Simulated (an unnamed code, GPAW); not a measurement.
**Energy-loss spectra of GaS (model structure) at finite momentum**

What would EELS show for GaS (model structure) at finite q? The structure is a model built here, which may or may not match a known phase. The cell is first relaxed with the unnamed code.

Main program and level: GPAW 26.7.0; DFT, revPBE, plane-wave PAW (GPAW data sets), scalar-relativistic, RPA, finite momentum transfer.

### 1. Starting point

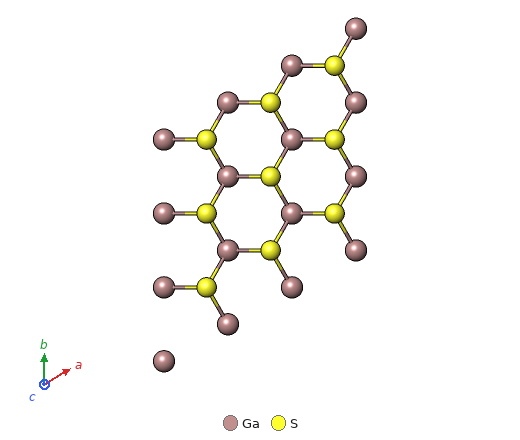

The starting structure, seen from above (gallium pink, sulfur yellow). 3×3×1 cells are drawn. Some periodic images of atoms are drawn too.

The cell holds 4 atoms: 2 Ga and 2 S. Its edges and angles: a = 3.564 Å, b = 3.564 Å, c = 32.760 Å, α = 90.0°, β = 90.0°, γ = 60.0°. All Se replaced by S in a single layer of GaSe. Vacuum lies along c. The height across the vacuum is the one that the program set for its solve, not the one typed.

As a file:

```cif
data_structure
_symmetry_space_group_name_H-M 'P 1'
_symmetry_Int_Tables_number 1
_cell_length_a 3.5636
_cell_length_b 3.5636
_cell_length_c 32.7604
_cell_angle_alpha 90.000
_cell_angle_beta 90.000
_cell_angle_gamma 60.000
_cell_volume 360.30
loop_
_atom_site_label
_atom_site_type_symbol
_atom_site_fract_x
_atom_site_fract_y
_atom_site_fract_z
_atom_site_occupancy
Ga1 Ga 0.00000 0.00000 0.28151 1
Ga2 Ga 0.00000 0.00000 0.35172 1
S3 S 0.66667 0.66667 0.38499 1
S4 S 0.66667 0.66667 0.24824 1
```

### 2. Relaxation

The structure was built or cut out here, so it is relaxed before any spectrum is computed.

This step: DFT, revPBE, plane-wave PAW, default files, scalar-relativistic, relaxation (unnamed code).

File input.yaml:

```yaml
crystal:
  lattice:
    - [3.563637401, -5.8e-09, 0.0]
    - [1.7818187055, 3.0862005163, 0.0]
    - [0.0, 0.0, 20.74487116]
  atoms:
    - { symbol: Ga, position: [0.0, 0.0, 0.444567385] }
    - { symbol: Ga, position: [0.0, 0.0, 0.555432615] }
    - { symbol: S, position: [0.6666666667, 0.6666666667, 0.60798278] }
    - { symbol: S, position: [0.6666666667, 0.6666666667, 0.39201722] }
  periodic: [true, true, false]
kpoints:
  mp_grid: { grid: [7, 7, 1] }
scf:
  occupations: { method: fermi_dirac, width: 0.05 }
hamiltonian:
  xc: revpbe
output:
  forces: true
  stress: true
  write_density: true
  write_potential: true
  elf: true
  volumetric_format: npy
relax:
  f_tol: 0.02
  max_steps: 50
  cell: {}
```

The run is started by

```bash
dft run input.yaml --threads 1 --pin off --max-ram 4096MiB --backend cpu --events-out ev --progress --plain --runs-dir out
```

Numbers of over 12 decimals in the logs are rounded to 6 here.

The program printed:

```text
[...]
cell:  # Å, volume = 380.8871 Å³
    - [3.664026, -5.949765112786256e-9, 0.0]
    - [1.832013, 3.173139, 0.0]
    - [0.0, 0.0, 32.760355]
  atoms:
    - { symbol: Ga, position: [1.3877787804583273e-17, 4.6259292691637804e-17, 0.278613] }
    - { symbol: Ga, position: [1.3877787804583273e-17, 4.6259292691637804e-17, 0.354618] }
    - { symbol: S, position: [0.666667, 0.666667, 0.387605] }
    - { symbol: S, position: [0.666667, 0.666667, 0.245626] }
[key lines of the parts left out:]
SCF converged after 8 iterations
Free energy (F): -9385.823196 eV
Fermi energy:    -4.967009 eV
P = ½ c Tr σ = -0.0131 N/m
```

The job ended after 40 s (1 thread of Arm Neoverse V2, shared host; peak memory 0.47 GiB).

With the open boundary the program solves in a cell lengthened to 32.8 Å along the normal; volumes below are of that cell.

Relaxation path:

```csv
step,energy less that of the first step (eV),largest force component (eV/Å),volume (Å³)
1,0.0000,1.2315,360.30
2,-0.1779,0.3146,371.77
3,-0.2028,0.1214,382.34
4,-0.2029,0.1158,380.58
5,-0.2037,0.0296,381.95
6,-0.2040,0.0004,380.89
7*,-0.2050,0.0003,380.89
```

Relaxation steps marked * repeat the geometry before them on a plane-wave basis chosen anew for their cell, so energy and pressure can jump there. Relaxation step 4 was tried and not accepted.

The run keeps the 12 symmetry operations that it works with, so distortions that break them were not tested.

```csv
cell as run,before,after,change
a (Å),3.564,3.664,+2.8 %
b (Å),3.564,3.664,+2.8 %
```

The atoms that moved most (Å, along periodic axes as changes of fractional coordinates times the final cell, across vacuum about the mean position):

```csv
atom,dx,dy,dz,length
Ga1,0.000,0.000,-0.095,0.095
Ga2,0.000,0.000,0.095,0.095
S3,0.000,0.000,0.086,0.086
S4,0.000,0.000,-0.086,0.086
```

The relaxed structure:

```xyz
4
Lattice="3.6640 0.0000 0.0000 1.8320 3.1731 0.0000 0.0000 0.0000 32.7604" Properties=species:S:1:pos:R:3
Ga    0.0000    0.0000    9.1275
Ga    0.0000    0.0000   11.6174
S     3.6640    2.1154   12.6981
S     3.6640    2.1154    8.0468
```

The relaxation ends with a largest force component of 3.3e-4 eV/Å.

### 3. Ground state

The self-consistent density comes first; it also tells whether there is a gap, which decides the occupations and the need for a Drude term.

This step: DFT, revPBE, plane-wave PAW (GPAW data sets), scalar-relativistic, ground state (GPAW 26.7.0).

The cell differs from the one that the last finished run ended in (c 32.760 → 20.745 Å).

File gs.py:

```python
from ase import Atoms
from ase.dft.bandgap import bandgap
from gpaw import GPAW, PW, FermiDirac

atoms = Atoms(['Ga', 'Ga', 'S', 'S'],
              cell=[[3.664025624294, -0.000000005923, 0.000000000000],
                    [1.832012817277, 3.173139267794, 0.000000000000],
                    [0.000000000000, 0.000000000000, 20.744871160000]],
              scaled_positions=[[0.000000000000, 0.000000000000, 0.439986674200],
                                [0.000000000000, 0.000000000000, 0.560013325800],
                                [0.666666666667, 0.666666666667, 0.612107503600],
                                [0.666666666667, 0.666666666667, 0.387892496400]],
              pbc=[True, True, False])
atoms.calc = GPAW(mode=PW(500), xc='revPBE', kpts={'size': (7, 7, 1), 'gamma': True},
                  occupations=FermiDirac(0.05), maxiter=150, txt='gs.txt')
print('energy (eV)', atoms.get_potential_energy())
print('Fermi level (eV)', atoms.calc.get_fermi_level())
print('valence electrons', atoms.calc.get_number_of_electrons())
print('gap (eV)', bandgap(atoms.calc, output=None)[0])
print('direct gap (eV)', bandgap(atoms.calc, direct=True, output=None)[0])
atoms.calc.write('gs.gpw')
```

The run is started by

```bash
OMP_NUM_THREADS=1 python gs.py
```

The program printed:

```text
__  _  _
 | _ |_)|_||  |
 |__||  | ||/\| - 26.7.0

Versions:
  Python: 3.12.14
  ASE:    3.29.0
  Numpy:  2.5.5
  Scipy:  1.18.1
  Libxc:  7.0.0

Input parameters:
  mode=PW(ecut=500.0),
  kpts=MonkhorstPack(size=(7, 7, 1), gamma=True),
  maxiter=150,
  occupations=Occupations(name='fermi-dirac', width=0.05, fixmagmom=False),
  xc=XC(name='revPBE')

Diagonalizing LCAO Hamiltonian
Converting LCAO to pw mode

[...]
|         13 |         3.857 |     0.000 |
|         14 |         3.857 |     0.000 |

Gap: 2.263 eV
Transition (v -> c):
  (s=0, k=1, n=8, [0.14, 0.14, 0.00]) -> (s=0, k=0, n=9, [0.00, 0.00, 0.00])
Direct/indirect transitions are different
Direct gap: 2.359 eV
Transition at: (s=0, k=0, n=8, [0.00, 0.00, 0.00])
vacuum-level: 3.616  # V

--- standard output ---
energy (eV) -15.573982
Fermi level (eV) -1.433109
valence electrons 18.0
gap (eV) 2.262551
direct gap (eV) 2.358833
[key lines of the parts left out:]
Converged in 10 steps
Free energy:     -15.573982
dipole moment: (-25.795524, -14.893053, -0.000300)  # |e|*Ang
```

Read-outs, printed or worked out from the files:

* energy: -15.57 eV
* Fermi energy: -1.433 eV
* gap on the k-mesh: 2.263 eV
* direct gap on the mesh: 2.359 eV
* electrons: 18

There is a gap, 2.26 eV on this mesh (points off the mesh can give less).

### 4. Bands for the response

The response needs many more empty bands than the density does.

This step: DFT, revPBE, plane-wave PAW (GPAW data sets), scalar-relativistic, bands at fixed density (GPAW 26.7.0).

File nscf.py:

```python
from ase.dft.bandgap import bandgap
from gpaw import GPAW, FermiDirac

calc = GPAW('gs.gpw').fixed_density(kpts={'size': (24, 24, 1), 'gamma': True}, nbands=58, convergence={'bands': 52},
                                    occupations=FermiDirac(0.001), txt='nscf.txt')
print('gap (eV)', bandgap(calc, output=None)[0])
print('direct gap (eV)', bandgap(calc, direct=True, output=None)[0])
print('top band over the Fermi level (eV)', min(calc.get_eigenvalues(kpt=k)[51] for k in range(len(calc.get_ibz_k_points()))) - calc.get_fermi_level())
calc.write('full.gpw', mode='all')
```

The run is started by

```bash
OMP_NUM_THREADS=1 python nscf.py
```

The program printed:

```text
Diagonalizing LCAO Hamiltonian
Converting LCAO to pw mode
convergence criteria:
- Maximum integral of absolute [eigenst]ate change: 4e-08 eV^2 / valence electron
maximum number of iterations: 150

SCF iterations
|iter     |      energy | eigst |  dens |
|iter:   1||             | +3.74 |       |
|iter:   2||             | +2.33 |       |
|iter:   3||             | +1.35 |       |
[...]
|iter:  13||             | -6.54 |       |
|iter:  14||             | -7.03 |       |
|iter:  15||             | -7.42c|       |
SCF steps: 15
  __  _  _
 | _ |_)|_||  |
 |__||  | ||/\| - 26.7.0

Versions:
  Python: 3.12.14
  ASE:    3.29.0
  Numpy:  2.5.5
  Scipy:  1.18.1
  Libxc:  7.0.0

Input parameters:
  mode=PW(ecut=500.0),
  convergence={'bands': 52},
  gpts=array([ 20,  20, 108]),
  kpts=MonkhorstPack(size=(24, 24, 1), gamma=True),
  maxiter=150,
  nbands=58,
  occupations=Occupations(name='fermi-dirac', width=0.001, fixmagmom=False),
  parallel={},
  xc=XC(name='revPBE')

--- standard output ---
gap (eV) 2.258789
direct gap (eV) 2.358833
top band over the Fermi level (eV) 17.747324
```

This step gave:

* gap on the k-mesh: 2.259 eV

### 5. Loss at finite momentum

The inverse dielectric function at finite momentum is what electrons and inelastic X-rays measure.

This step: DFT, revPBE, plane-wave PAW (GPAW data sets), scalar-relativistic, RPA, finite momentum transfer (GPAW 26.7.0).

File eels.py:

```python
import numpy as np
from gpaw.response.df import DielectricFunction

df = DielectricFunction('full.gpw', frequencies={'type': 'nonlinear', 'domega0': 0.03, 'omega2': 8},
                        ecut=50,
                        eta=0.15,
                        nbands=52,
                        truncation='2D',
                        txt='df.txt')
for i, q_c in enumerate([[0.0000000000, 0.0833333333, 0.0000000000], [0.0000000000, 0.1666666667, 0.0000000000], [0.0000000000, 0.3333333333, 0.0000000000], [0.0000000000, 0.5000000000, 0.0000000000], [0.0000000000, 0.7500000000, 0.0000000000], [0.0000000000, 1.0000000000, 0.0000000000]]):
    df.get_eels_spectrum(xc='RPA', q_c=np.array(q_c), filename=f'eels_{i}.csv')
```

The run is started by

```bash
OMP_NUM_THREADS=1 python eels.py
```

The program printed:

```text
Using integrator: PointIntegrator
NonLinearFrequencyDescriptor(from 0.000 to 34.099 eV, 412 points)
Nonperiodic BCs:  [False False  True]
Using integrator: PointIntegrator
NonLinearFrequencyDescriptor(from 0.000 to 34.099 eV, 412 points)
Nonperiodic BCs:  [False False  True]

Calculating chi0 body with:
    Ground state adapter containing:
    Number of spins: 1
    Number of kpoints: 576
    Number of irreducible kpoints: 61
    Number of completely occupied states: 9
    Number of partially occupied states: 9

    Linear response parametrization:
    q_c: [0.0, 0.0833333333, 0.0]
    Number of frequency points: 412
    Planewave cutoff: 50.0
    Number of bands: 52
    Number of planewaves: 185
    Broadening (eta): 0.15

Integrating chi0 body.

Symmetries of q_c:
    Direct symmetries (Uq -> q): 4
    Indirect symmetries (TUq -> q): 0
In total 4 allowed symmetries.

300 groups of equivalent kpoints. 47.916667% reduction.

Integral kind: spectral function
```

This step gave:

- centre of weight of the strongest loss peak in the window: 11.67 eV

The loss function −Im 1/ε(q,E) has structure finer than the step of the table below, so its rows give means over 2 eV, whole bins alone (the curve runs from 0 to 17.7 eV). Peaks (eV: height): q = 0.17 Å⁻¹ 11.8: 1.30; q = 0.33 Å⁻¹ 13.8: 0.956; q = 0.66 Å⁻¹ 16.0: 0.592; q = 1.49 Å⁻¹ 12.3: 0.139.

The momentum lies along (0.00, 1.00, 0.00); shown as far as the bands summed reach, 18 eV; for a sheet the height is as the program scales it. Loss function −Im 1/ε(q,E) against energy loss; means over each step:

```csv
energy loss (eV),q = 0.17 Å⁻¹,q = 0.33 Å⁻¹,q = 0.66 Å⁻¹,q = 0.99 Å⁻¹,q = 1.49 Å⁻¹
2,0.00758,0.00559,0.00515,0.00493,0.00275
4,0.0691,0.0363,0.0270,0.0227,0.0151
6,0.296,0.139,0.0785,0.0649,0.0429
8,0.536,0.254,0.140,0.0816,0.0492
10,1.01,0.444,0.199,0.141,0.0873
12,1.23,0.667,0.275,0.175,0.122
14,0.871,0.901,0.406,0.226,0.124
16,0.451,0.694,0.549,0.271,0.151
```

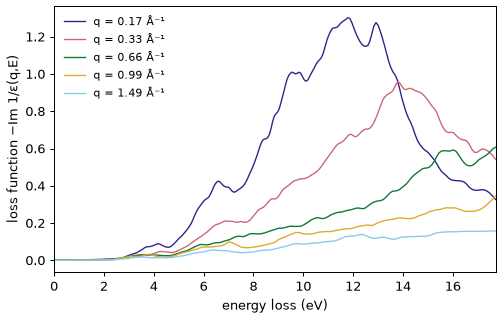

Loss function −Im 1/ε(q,E) against energy loss.

### 6. What came out

```yaml
centre_of_weight_of_the_strongest_loss_peak_in_the_window: 11.7 eV
```

In words: At q = 0.17 Å⁻¹ the loss function has distinct maxima near 6.6 eV, 11.8 eV and 12.9 eV. Heights and fine structure depend on the k-mesh and the broadening typed. The window ends at 18 eV, and stronger loss can lie above it. Excitons are missing, and the revPBE gap sets the onset of loss too low as a rule. Besides steps told in other documents, this task had 1 step that the program refused or didn't finish; those not told in a step above aren't shown.

[Machine, clock and banner lines and Python warnings are left out of the logs.]

[Logs are printed without paths, hosts, clocks, repeated set-up lines and the standing remarks that a program may print on its own settings, such as how far it seeks lower states.]

[Hosts, paths, dates, database ids (printed as entryN), source tags and the programs' standing remarks are cut or masked in the printed files.]
